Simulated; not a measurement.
# AlGaAs2: single-point calculation

AlGaAs2, multiplicity 3, computed with UKS PBE-D4/def2-SVP.

The geometry comes from this level: r2SCAN-D4/def2-SVP.

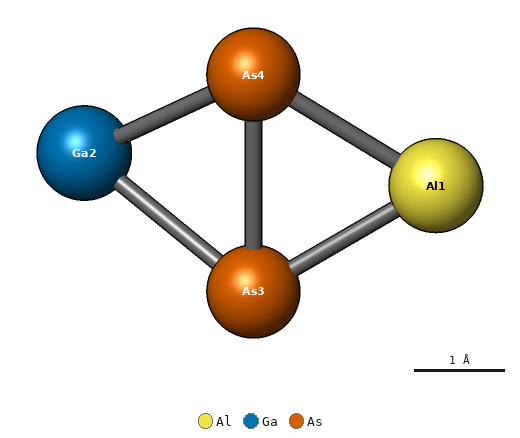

Figure 1. The input geometry (ball-and-stick view, seen at a tilt; atoms are numbered from 1 in the order of the input). Sticks mark near contacts. Bond lengths as drawn: Al–As 2.41 Å, As–As 2.56 Å and As–Ga 2.54 Å.

The input:
```yaml
crystal:
  periodic: [false, false, false]
  atoms:
    - {symbol: Al, position_ang: [-1.996287, -0.114371, 0.395557]}
    - {symbol: Ga, position_ang: [2.105370, 0.121802, 0.101021]}
    - {symbol: As, position_ang: [0.019116, -1.279233, -0.245379]}
    - {symbol: As, position_ang: [-0.128199, 1.271812, -0.251197]}
basis:
  gaussian: {orbitals: def2-SVP, initial_orbitals: start.molden}
magnetization: {spin_polarized: true, initial_magnetization: 2}
hamiltonian: {xc: pbe, dispersion: d4}
output: {orbitals: {seedname: orbitals}}
```

Run on 4 threads of Arm Neoverse V2, 23 GiB of memory available, shared host.

Run as:
```bash
dft run in.yaml --threads 4 --pin off --events-out ev --progress --plain --max-ram 4787MiB
```

Log:
```
Functional definition: PBE
  name "PBE"
  cite "Perdew, Burke & Ernzerhof, Phys. Rev. Lett. 77, 3865 (1996) doi:10.1103/PhysRevLett.77.3865"
  parent pbe
  parameter kappa = 0.804
  parameter beta = 0.06672455060314922
  exchange = pbe_x(kappa = kappa, mu = beta*pi^2/3)
  correlation = pbe_c(beta = beta)
1274 factors; their error is unknown
mean field evaluation 1: about -180605.0792 eV, gradient 5.1e0 eV
mean field evaluation 2: about -180605.1572 eV, gradient 1.3e-1 eV
mean field evaluation 4: about -180605.0544 eV, gradient 2.3e-3 eV
mean field evaluation 8: about -180603.4212 eV, gradient 2.1e1 eV
mean field evaluation 16: about -180605.0544 eV, gradient 2.2e-2 eV
mean field evaluation 32: about -180603.4231 eV, gradient 3.6e-1 eV
mean field -180605.05438788 eV, -6637.1133302519 hartree, gradient 1.4e-5 eV, S^2 2.009502; 4 other end points of the search recorded, 0 dependent functions left out
reference -180605.05442001 eV, -6637.1133314326 hartree; 56, 54 occupied and 58, 60 virtual orbitals, 1274 factors
Total energy: -180605.27897514 eV, -6637.1215836815 hartree
```

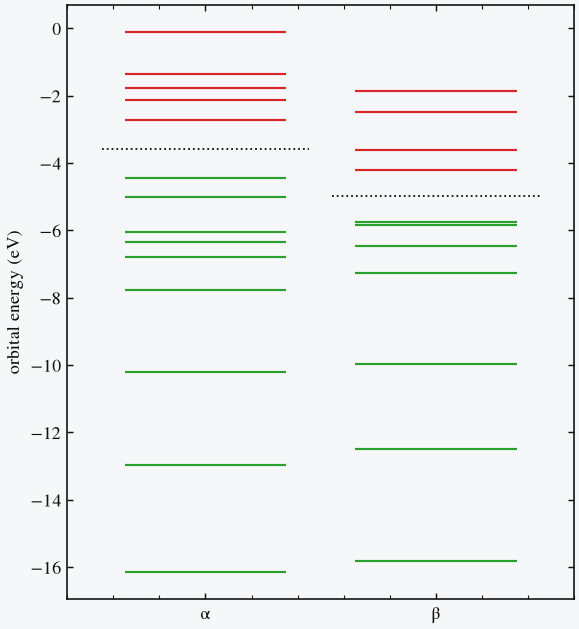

Figure 2. Orbital energies near the frontier for α and β spins; the dotted line parts filled from empty levels, and levels within 0.02 eV of each other stand side by side. α: highest filled −4.44 eV, lowest empty −2.74 eV, 1.70 eV apart; β: highest filled −5.76 eV, lowest empty −4.20 eV, 1.56 eV apart.

Key numbers:

```tsv
quantity	value
outcome	converged
total energy	−180605.2790 eV
mean-field energy	−180605.0544 eV
dispersion energy	−0.2246 eV
⟨S²⟩	2.010
SCF solution under orbital rotations	stable
HOMO (either spin)	−4.44 eV
LUMO (either spin)	−4.20 eV
wall time	4.4 s (CPU time 16 s)
peak memory	0.41 GiB
```
